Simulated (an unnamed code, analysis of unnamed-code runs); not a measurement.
# Charge state 0 of V_S in Al2ZnS4 (Fd-3m)

Wanted: the geometry of V_S at charge 0 in Al2ZnS4 (Fd-3m), and the states that it brings. We take a cell of 56 host atoms with 1 S taken out.

Main program and level: unnamed code; plane-wave PAW DFT, PBEsol; relaxation and single points of a defect supercell.

### Step 1. Set-up

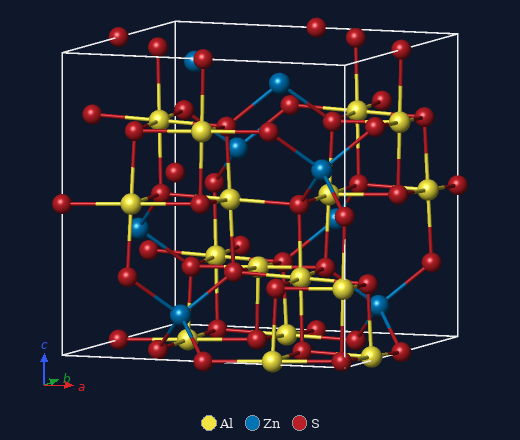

The starting structure, seen slightly off an axis (aluminium yellow, zinc blue, sulfur red). Bonds to atoms that aren't drawn are left out. Some periodic images of atoms are drawn too.

The cell holds 55 atoms: 16 Al, 8 Zn and 31 S. Its edges and angles: a = 9.974 Å, b = 9.974 Å, c = 9.974 Å, α = 90.0°, β = 90.0°, γ = 90.0°. It derives from Al2ZnS4 (space group Fd-3m). Nearest the centre at fractional (0.384, 0.616, 0.616): Zn18 at 2.32 Å, Al1 at 2.41 Å, Al12 at 2.41 Å, Al6 at 2.41 Å, S32 at 3.27 Å, S55 at 3.27 Å, S50 at 3.27 Å, S40 at 3.53 Å.

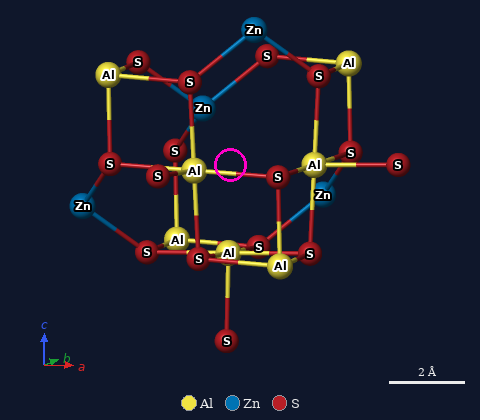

The atoms within 5 Å of the centre. A ring marks the centre wherever it is empty.

The host's dielectric constants go in as inputs: 6.54 for the electrons alone, 11.03 with the ions, from a response run on this crystal (DFPT, PBEsol) at that run's own cell.

The cell's shortest repeat is 10.0 Å.

### Step 2. Geometry, PBEsol

Random displacements of about 0.05 Å break the site symmetry at the start, so that the relaxation can reach a distorted minimum if there is one. Forces are taken at the zone centre alone.

Contents of q0.relax_smeared/input.yaml:

```yaml
crystal:
  lattice:
    - [9.97351626, 0.0, 0.0]
    - [0.0, 9.97351626, 0.0]
    - [0.0, 0.0, 9.97351626]
  atoms:
    - { symbol: Al, position: [0.375, 0.375, 0.625] }
    - { symbol: Al, position: [0.375, 0.875, 0.125] }
    - { symbol: Al, position: [0.875, 0.375, 0.125] }
    - { symbol: Al, position: [0.875, 0.875, 0.625] }
    - { symbol: Al, position: [0.375, 0.125, 0.875] }
    - { symbol: Al, position: [0.375, 0.625, 0.375] }
    - { symbol: Al, position: [0.875, 0.125, 0.375] }
    - { symbol: Al, position: [0.875, 0.625, 0.875] }
    - { symbol: Al, position: [0.125, 0.125, 0.625] }
    - { symbol: Al, position: [0.125, 0.625, 0.125] }
    - { symbol: Al, position: [0.625, 0.125, 0.125] }
    - { symbol: Al, position: [0.625, 0.625, 0.625] }
    - { symbol: Al, position: [0.125, 0.375, 0.875] }
    - { symbol: Al, position: [0.125, 0.875, 0.375] }
    - { symbol: Al, position: [0.625, 0.375, 0.375] }
    - { symbol: Al, position: [0.625, 0.875, 0.875] }
    - { symbol: Zn, position: [0.25, 0.25, 0.25] }
    - { symbol: Zn, position: [0.25, 0.75, 0.75] }
    - { symbol: Zn, position: [0.75, 0.25, 0.75] }
    - { symbol: Zn, position: [0.75, 0.75, 0.25] }
    - { symbol: Zn, position: [0.0, 0.0, 0.0] }
    - { symbol: Zn, position: [0.0, 0.5, 0.5] }
    - { symbol: Zn, position: [0.5, 0.0, 0.5] }
    - { symbol: Zn, position: [0.5, 0.5, 0.0] }
    - { symbol: S, position: [0.38407402, 0.11592598, 0.11592598] }
    - { symbol: S, position: [0.38407402, 0.61592598, 0.61592598] }
    - { symbol: S, position: [0.88407402, 0.11592598, 0.61592598] }
    - { symbol: S, position: [0.88407402, 0.61592598, 0.11592598] }
    - { symbol: S, position: [0.36592598, 0.36592598, 0.86592598] }
    - { symbol: S, position: [0.36592598, 0.86592598, 0.36592598] }
    - { symbol: S, position: [0.86592598, 0.36592598, 0.36592598] }
    - { symbol: S, position: [0.86592598, 0.86592598, 0.86592598] }
    - { symbol: S, position: [0.38407402, 0.38407402, 0.38407402] }
    - { symbol: S, position: [0.38407402, 0.88407402, 0.88407402] }
    - { symbol: S, position: [0.88407402, 0.38407402, 0.88407402] }
    - { symbol: S, position: [0.88407402, 0.88407402, 0.38407402] }
    - { symbol: S, position: [0.36592598, 0.13407402, 0.63407402] }
    - { symbol: S, position: [0.36592598, 0.63407402, 0.13407402] }
    - { symbol: S, position: [0.86592598, 0.13407402, 0.13407402] }
    - { symbol: S, position: [0.86592598, 0.63407402, 0.63407402] }
    - { symbol: S, position: [0.13407402, 0.36592598, 0.63407402] }
    - { symbol: S, position: [0.13407402, 0.86592598, 0.13407402] }
    - { symbol: S, position: [0.63407402, 0.36592598, 0.13407402] }
    - { symbol: S, position: [0.63407402, 0.86592598, 0.63407402] }
    - { symbol: S, position: [0.13407402, 0.13407402, 0.86592598] }
    - { symbol: S, position: [0.13407402, 0.63407402, 0.36592598] }
    - { symbol: S, position: [0.63407402, 0.13407402, 0.36592598] }
    - { symbol: S, position: [0.63407402, 0.63407402, 0.86592598] }
    - { symbol: S, position: [0.11592598, 0.38407402, 0.11592598] }
    - { symbol: S, position: [0.11592598, 0.88407402, 0.61592598] }
    - { symbol: S, position: [0.61592598, 0.38407402, 0.61592598] }
    - { symbol: S, position: [0.61592598, 0.88407402, 0.11592598] }
    - { symbol: S, position: [0.11592598, 0.11592598, 0.38407402] }
    - { symbol: S, position: [0.11592598, 0.61592598, 0.88407402] }
    - { symbol: S, position: [0.61592598, 0.11592598, 0.88407402] }
    - { symbol: S, position: [0.61592598, 0.61592598, 0.38407402] }
  supercell: [1, 1, 1]
  defects: [{ vacancy: 25 }]
basis:
  ecutwfc: 420
  xc_grid: 2
hamiltonian:
  xc: pbesol
  pseudopotentials: { kind: paw, paw: { folder: soft_1 }, xc_functional: pbe }
kpoints:
  mp_grid: { grid: [1, 1, 1] }
scf:
  occupations: { method: fermi_dirac, width: 0.01 }
  max_iter: 80
output:
  forces: true
  charged_corrections: { epsilon: 6.54, static_epsilon: 11.03 }
relax:
  f_tol: 0.01
  max_steps: 80
  random_displacement: { amplitude: 0.05, seed: 3478 }
checkpoint:
  write: "../q0.relax_smeared.run"
  compress: false
  write_wavefunctions: true
  write_every: 100000
```

On the command line:

```console
dft run input.yaml --threads 4 --pin off --max-ram 11304MiB --backend cpu --events-out ev --progress --plain --runs-dir out
```

Numbers of over 12 decimals in the logs are rounded to 6 here.

The log of the run:

```text
[... repeated set-up lines and file paths are left out, and long positions are rounded to six places ...]
Engine: dft, aarch64-unknown-linux-gnu
Pseudopotentials: kind: paw
Pseudopotential: Al, paw, valence charge 3, recommended cutoff 420 eV (normal), soft_1/Al.paw
Pseudopotential: Zn, paw, valence charge 12, recommended cutoff 420 eV (normal), soft_1/Zn.paw
Pseudopotential: S, paw, valence charge 6, recommended cutoff 420 eV (normal), soft_1/S.paw
Functional definition: PBEsol
  exchange = pbesol_x
  correlation = pbesol_c
Crystal: 55 atoms, lattice volume = 992.076 Å³
Basis set: ecut = 420 eV, 19381 PW (Γ), exchange–correlation on 144×144×144 points (8 copies of the dense FFT grid, shifted against one another)
Bands: 220, of which v1, the nominal top of the filled ones, is band 165 counted from 1 (164 counted from 0)
Symmetry: 1 space group operations
k-points: 1
Non-local potential: Al, projectors of the file, l = 0: 2, l = 1: 2, l = 2: 1
Non-local potential: Zn, projectors of the file, l = 0: 2, l = 1: 2, l = 2: 3, l = 3: 1
Non-local potential: S, projectors of the file, l = 0: 2, l = 1: 2, l = 2: 1
PAW form: soft (Blöchl's): semilocal exchange-correlation on the pseudo side does not see the compensation charge
PAW frozen core: Al, regenerated for the run's functional, and the local potential with it (the file was generated under x = pbe(κ = 0.804, μ = 0.219515), c = pbe(β = 0.066725))
PAW frozen core: Zn, regenerated for the run's functional, and the local potential with it (the file was generated under x = pbe(κ = 0.804, μ = 0.219515), c = pbe(β = 0.066725))
PAW frozen core: S, regenerated for the run's functional, and the local potential with it (the file was generated under x = pbe(κ = 0.804, μ = 0.219515), c = pbe(β = 0.066725))
PAW one-centre angular grid: Al, 110 points (default); XC on 64 Gauss nodes
PAW one-centre angular grid: Zn, 590 points (default); XC on 64 Gauss nodes
PAW one-centre angular grid: S, 110 points (default); XC on 64 Gauss nodes
Initial density: superposition of atomic densities (chi_scale 0.1, normalization cell, long waves kept (reshape's long-wave potential 0.15 eV rms))
Initial wavefunctions: pseudopotential atomic-orbital guess
Functional: x = pbesol(κ = 0.804, μ = 0.123457), c = pbesol(β = 0.046)
SCF iter   1: F=—  HF=-62130.907241 eV  |F-HF|=—  |Δ(HF+E_count)|=         —  Δρ=4.91e-2  dr2=1.78e1  ethr=3.10e-3  ⟨swp⟩=8.0  Hψ=1135  notcnv=0  defer=40
preconditioner: auto → Resta (q_TF=auto, 2.271 Å⁻¹)  ε∞=4.8  [insulator: Δε(μ)=1.235 eV  Ē_g=11.036 eV  σ=0.010 eV  W_gap=1.00  n_scr=178 (ndim 8)  ℏωp=21.4 eV  f_vac=0.000  D(μ)=0.00/eV (n_scr^D=0)  ε∞_Penn≈4.8]
SCF iter   2: F=—  HF=-62126.478101 eV  |F-HF|=—  |Δ(HF+E_count)|=    4.43e0  Δρ=1.97e-2  dr2=3.41e0  ethr=3.10e-3  ⟨swp⟩=2.0  Hψ=396  notcnv=0  defer=46
SCF iter   3: F=—  HF=-62125.637257 eV  |F-HF|=—  |Δ(HF+E_count)|=   8.41e-1  Δρ=1.22e-2  dr2=1.03e0  ethr=1.03e-3  ⟨swp⟩=2.0  Hψ=391  notcnv=0  defer=51
SCF iter   4: F=—  HF=-62125.349609 eV  |F-HF|=—  |Δ(HF+E_count)|=   2.88e-1  Δρ=4.26e-3  dr2=1.02e-1  ethr=3.11e-4  ⟨swp⟩=2.0  Hψ=307  notcnv=0  defer=51
SCF iter   5: F=—  HF=-62125.358846 eV  |F-HF|=—  |Δ(HF+E_count)|=   9.24e-3  Δρ=6.82e-4  dr2=5.13e-3  ethr=3.09e-5  ⟨swp⟩=2.0  Hψ=390  notcnv=0  defer=51
SCF iter   6: F=—  HF=-62125.360032 eV  |F-HF|=—  |Δ(HF+E_count)|=   1.19e-3  Δρ=5.23e-4  dr2=1.66e-3  ethr=1.55e-6  ⟨swp⟩=2.0  Hψ=307  notcnv=0  defer=51
SCF iter   7: F=—  HF=-62125.360987 eV  |F-HF|=—  |Δ(HF+E_count)|=   9.55e-4  Δρ=2.43e-4  dr2=4.61e-4  ethr=5.03e-7  ⟨swp⟩=2.0  Hψ=306  notcnv=0  defer=51
SCF iter   8: F=—  HF=-62125.361185 eV  |F-HF|=—  |Δ(HF+E_count)|=   1.97e-4  Δρ=5.42e-5  dr2=6.24e-5  ethr=1.40e-7  ⟨swp⟩=2.0  Hψ=303  notcnv=0  defer=51
SCF iter   9: F=—  HF=-62125.361214 eV  |F-HF|=—  |Δ(HF+E_count)|=   2.98e-5  Δρ=3.33e-5  dr2=6.26e-6  ethr=1.89e-8  ⟨swp⟩=2.0  Hψ=303  notcnv=0  defer=51
SCF iter  10: F=-62125.361215 eV  HF=-62125.361218 eV  |F-HF|=2.71e-6  |Δ(HF+E_count)|=   3.62e-6  Δρ=1.81e-5  dr2=1.84e-6  ethr=7.58e-10  ⟨swp⟩=5.0  Hψ=817  notcnv=0
SCF 1 converged in 10 iterations: F = -62125.361215 eV  dr2 = 1.84e-6
  greatest PAW one-centre occupation: 0.984 electrons in one spin orbital (limit 2), on the Zn atom at site 17 (counted from 0), in its partial waves of l = 2
relax step   1: F+E_penalty+E_count = -62125.36121526 eV  Δ(F+E_penalty+E_count) = +0.000e0 eV  max|allowed force component| = 8.213e-1 eV/Å  Δτ_max = 0.0000 Å  (10 SCF iters, dr2 threshold 2.50e-6 eV, accepted)
[... the SCF cycles and remarks between the steps are left out from here to the last step ...]
relax step   2: F+E_penalty+E_count = -62126.04312191 eV  Δ(F+E_penalty+E_count) = -6.819e-1 eV  max|allowed force component| = 4.083e-1 eV/Å  Δτ_max = 0.1652 Å  (6 SCF iters, dr2 threshold 4.22e-5 eV, accepted)
relax step   3: F+E_penalty+E_count = -62126.28643224 eV  Δ(F+E_penalty+E_count) = -2.433e-1 eV  max|allowed force component| = 3.451e-1 eV/Å  Δτ_max = 0.1741 Å  (7 SCF iters, dr2 threshold 1.04e-5 eV, accepted)
relax step   4: F+E_penalty+E_count = -62126.41212796 eV  Δ(F+E_penalty+E_count) = -1.257e-1 eV  max|allowed force component| = 2.137e-1 eV/Å  Δτ_max = 0.1901 Å  (5 SCF iters, dr2 threshold 2.94e-5 eV, accepted)
relax step   5: F+E_penalty+E_count = -62126.48527581 eV  Δ(F+E_penalty+E_count) = -7.315e-2 eV  max|allowed force component| = 1.171e-1 eV/Å  Δτ_max = 0.1943 Å  (5 SCF iters, dr2 threshold 1.75e-5 eV, accepted)
relax step   6: F+E_penalty+E_count = -62126.51923484 eV  Δ(F+E_penalty+E_count) = -3.396e-2 eV  max|allowed force component| = 1.143e-1 eV/Å  Δτ_max = 0.1886 Å  (6 SCF iters, dr2 threshold 4.12e-6 eV, accepted)
relax step   7: F+E_penalty+E_count = -62126.52795666 eV  Δ(F+E_penalty+E_count) = -8.722e-3 eV  max|allowed force component| = 4.067e-2 eV/Å  Δτ_max = 0.1362 Å  (6 SCF iters, dr2 threshold 3.92e-6 eV, accepted)
relax step   8: F+E_penalty+E_count = -62126.53064057 eV  Δ(F+E_penalty+E_count) = -2.684e-3 eV  max|allowed force component| = 1.623e-2 eV/Å  Δτ_max = 0.0396 Å  (7 SCF iters, dr2 threshold 2.09e-7 eV, accepted)
SCF iter   1: F=—  HF=-62126.530408 eV  |F-HF|=—  |Δ(HF+E_count)|=         —  Δρ=2.29e-4  dr2=3.80e-4  ethr=1.60e-6  ⟨swp⟩=6.0  Hψ=615  notcnv=0  defer=51
SCF iter   2: F=—  HF=-62126.530310 eV  |F-HF|=—  |Δ(HF+E_count)|=   9.82e-5  Δρ=1.19e-4  dr2=8.44e-5  ethr=1.15e-7  ⟨swp⟩=2.0  Hψ=346  notcnv=0  defer=51
SCF iter   3: F=—  HF=-62126.531016 eV  |F-HF|=—  |Δ(HF+E_count)|=   7.07e-4  Δρ=5.14e-5  dr2=1.48e-5  ethr=2.56e-8  ⟨swp⟩=3.0  Hψ=304  notcnv=0  defer=51
SCF iter   4: F=—  HF=-62126.531009 eV  |F-HF|=—  |Δ(HF+E_count)|=   7.18e-6  Δρ=1.27e-5  dr2=1.54e-6  ethr=4.49e-9  ⟨swp⟩=3.0  Hψ=268  notcnv=0  defer=51
SCF iter   5: F=—  HF=-62126.531009 eV  |F-HF|=—  |Δ(HF+E_count)|=   7.86e-8  Δρ=3.49e-6  dr2=1.32e-7  ethr=4.67e-10  ⟨swp⟩=2.0  Hψ=303  notcnv=0  defer=51
SCF iter   6: F=-62126.531009 eV  HF=-62126.531009 eV  |F-HF|=3.47e-8  |Δ(HF+E_count)|=   1.39e-8  Δρ=2.11e-6  dr2=3.16e-8  ethr=3.03e-11  ⟨swp⟩=5.0  Hψ=752  notcnv=0
SCF 9 converged in 6 iterations: F = -62126.531009 eV  dr2 = 3.16e-8
relax step   9: F+E_penalty+E_count = -62126.53100911 eV  Δ(F+E_penalty+E_count) = -3.685e-4 eV  max|allowed force component| = 3.267e-3 eV/Å  Δτ_max = 0.0089 Å  (6 SCF iters, accepted)
NSCF: frozen V_eff on 1 k-points
the band table was solved once a step of the walk had ended and its energy, with any forces and stress, was formed, with the checks that follow a solve (1111 applications of the Hamiltonian). They found nothing against the state; [...]
SCF converged after 6 iterations
Free energy (F): -62126.531009 eV
Harris-Foulkes:  -62126.531009 eV  (|F-HF|=3.47e-8)
Internal energy: -62126.531009 eV  (E = F + TS)
E sigma→0 (E₀):  -62126.531009 eV
Fermi energy:    7.345180 eV
--- Per-component energies (eV) ---
  E_band       = 252.426120
  E_kinetic    = 4885.331954
  E_local      = -22161.132820  (includes V_loc(G=0)·N_el)
  E_nonlocal   = 7783.651545
  E_hartree    = 8464.744865
  E_xc         = -3977.083844
  E_vxc        = -3478.722649  (∫ρ·V_xc dr)
  E_paw        = -40542.901700  (= ΣΔE_a)
  E_vpaw       = -3706.183323  (= ΣTr[D̂ρ^β])
  E_aug_tail   = -0.001921  (compensation charges beyond the density's cutoff)
  E_ewald      = -16587.744589
  E_core_change = 8.605502  (= ΣΔE_core)
  E_smearing   = -0.000000  (= −TS)
  E_closure    = -0.000000  (closes the sum)
  Σ components = -62126.531009   (vs F -62126.531009, Δ=0.00e0)
--- Forces (eV/Å), atoms counted from 1 ---
  atom   1  Al     0.00151479    -0.00048690    -0.00074340
  atom   2  Al    -0.00083739    -0.00050320    -0.00024940
  [... 3 atoms left out ...]
  atom   6  Al     0.00167625    -0.00186396    -0.00030249
  [... 5 atoms left out ...]
  atom  12  Al     0.00005485    -0.00213479    -0.00146659
  [... 5 atoms left out ...]
  atom  18  Zn    -0.00154005     0.00045498    -0.00061731
  [... 13 atoms left out ...]
  atom  32  S     -0.00276301    -0.00249715    -0.00202061
  [... 7 atoms left out ...]
  atom  40  S      0.00043837    -0.00118690    -0.00014745
  [... 2 atoms left out ...]
  atom  43  S     -0.00094783    -0.00017492    -0.00023126
  [... 3 atoms left out ...]
  atom  47  S     -0.00028023    -0.00017315     0.00027902
  [... 2 atoms left out ...]
  atom  50  S      0.00094135    -0.00068258     0.00245198
  [... 4 atoms left out ...]
  atom  55  S      0.00101288     0.00326709    -0.00181559
  max |Σ_I F_I| component: 1.75e-5 eV/Å
--- Band table (eV) ---
  k-point 0: bands = ["-7.8304", "-7.0949", "-7.0946", "-7.0719", [... 212 left out ...] "13.2898", "13.2898", "13.3825", "13.3826"]
--- Relaxed structure (9 steps of the walk, 9 accepted, 0 SCFs on fresh bases) ---
  F+E_penalty+E_count = -62126.53100911 eV   max|allowed force component| = 3.267e-3 eV/Å
  atoms:
    - { symbol: Al, position: [0.371382, 0.368878, 0.628980] }
    - { symbol: Al, position: [0.373881, 0.875881, 0.119079] }
    [... 3 atoms left out ...]
    - { symbol: Al, position: [0.371389, 0.629754, 0.368143] }
    [... 5 atoms left out ...]
    - { symbol: Al, position: [0.632191, 0.629748, 0.628992] }
    [... 5 atoms left out ...]
    - { symbol: Zn, position: [0.305731, 0.695520, 0.694831] }
    [... 13 atoms left out ...]
    - { symbol: S, position: [0.379181, 0.392540, 0.391774] }
    [... 7 atoms left out ...]
    - { symbol: S, position: [0.134176, 0.366872, 0.635783] }
    [... 2 atoms left out ...]
    - { symbol: S, position: [0.634279, 0.866953, 0.635784] }
    [... 3 atoms left out ...]
    - { symbol: S, position: [0.634282, 0.636533, 0.866201] }
    [... 2 atoms left out ...]
    - { symbol: S, position: [0.608606, 0.392508, 0.621189] }
    [... 4 atoms left out ...]
    - { symbol: S, position: [0.608617, 0.621942, 0.391763] }
```

Elapsed: 45 s, on 4 threads of Arm Neoverse V2, shared host; peak memory 1 GiB; 2.8 min of CPU time.

The steps of the relaxation:

```
step  energy less that of the first step (eV)  largest force component (eV/Å)
   1                                   0.0000                          0.8213
   2                                  -0.6819                          0.4083
   3                                  -0.9252                          0.3451
   4                                  -1.0509                          0.2137
   5                                  -1.1241                          0.1171
   6                                  -1.1580                          0.1143
   7                                  -1.1667                          0.0407
   8                                  -1.1694                          0.0162
   9                                  -1.1698                          0.0033
```

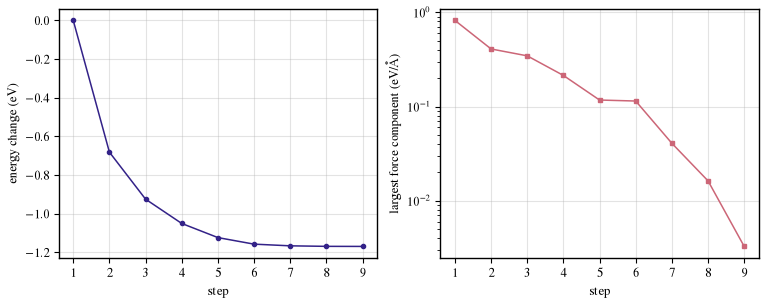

Energy and largest force along the relaxation.

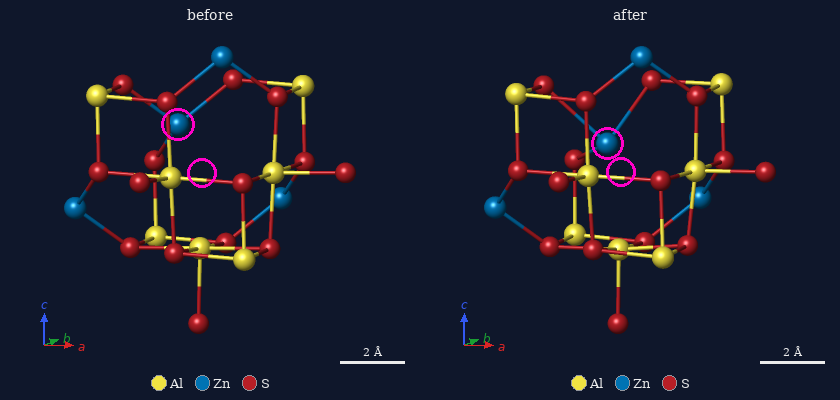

Before and after: the atoms that start within 5 Å of the centre. Zn18, which moves most, is ringed if it is among them. A ring with no atom in it marks the empty centre.

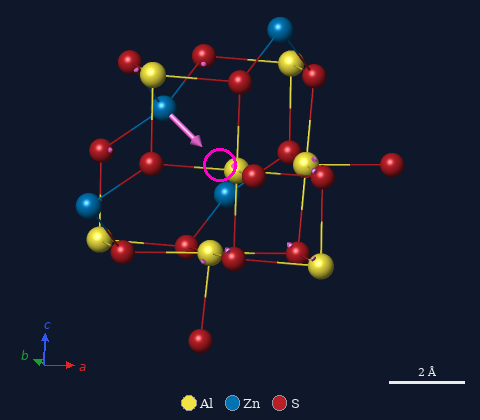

Displacements in the relaxation from the typed sites near the centre, exaggerated, the mean shift taken out; the longest in the cell stands for 0.96 Å. A ring marks the centre wherever it is empty.

The atoms that moved most (Å, from the sites as typed, ahead of the random displacement, the mean shift of all atoms taken out):

```csv
atom,dx,dy,dz,length
Zn18,0.553,-0.552,-0.551,0.956
S32,-0.052,0.076,0.076,0.119
S50,-0.076,0.076,0.052,0.119
S55,-0.076,0.052,0.076,0.119
Al1,-0.039,-0.069,0.039,0.089
Al6,-0.039,0.039,-0.069,0.089
Al12,0.069,0.039,0.039,0.088
S33,-0.010,-0.047,-0.046,0.066
```

The largest force component ends at 0.0033 eV/Å, within the tolerance of 0.01 eV/Å. The energy fell by 1.17 eV, counted from the randomly displaced start.

The atoms nearest to the centre after the run:

```
atom  distance (Å)
Zn18         1.364
 Al1         2.471
 Al6         2.478
Al12         2.482
 S32         3.157
 S50         3.160
 S55         3.165
 S40         3.524
 S28         3.527
 S45         3.530
 S47         3.536
 S29         3.538
 S43         3.540
```

(Part 1 of 2 ends here.)

[Logs are printed without paths, hosts, clocks, repeated set-up lines and the standing remarks that a program may print on its own settings, such as how far it seeks lower states.]

[Hosts, paths, dates, database ids (printed as entryN), source tags and the programs' standing remarks are cut or masked in the printed files.]

[A defect's name tells the site on which it was built; relaxed atoms can leave that site.]

[For some hosts the program warned that the k-mesh of the response run may be too coarse for force constants and the static dielectric constant; such warnings are not shown here.]
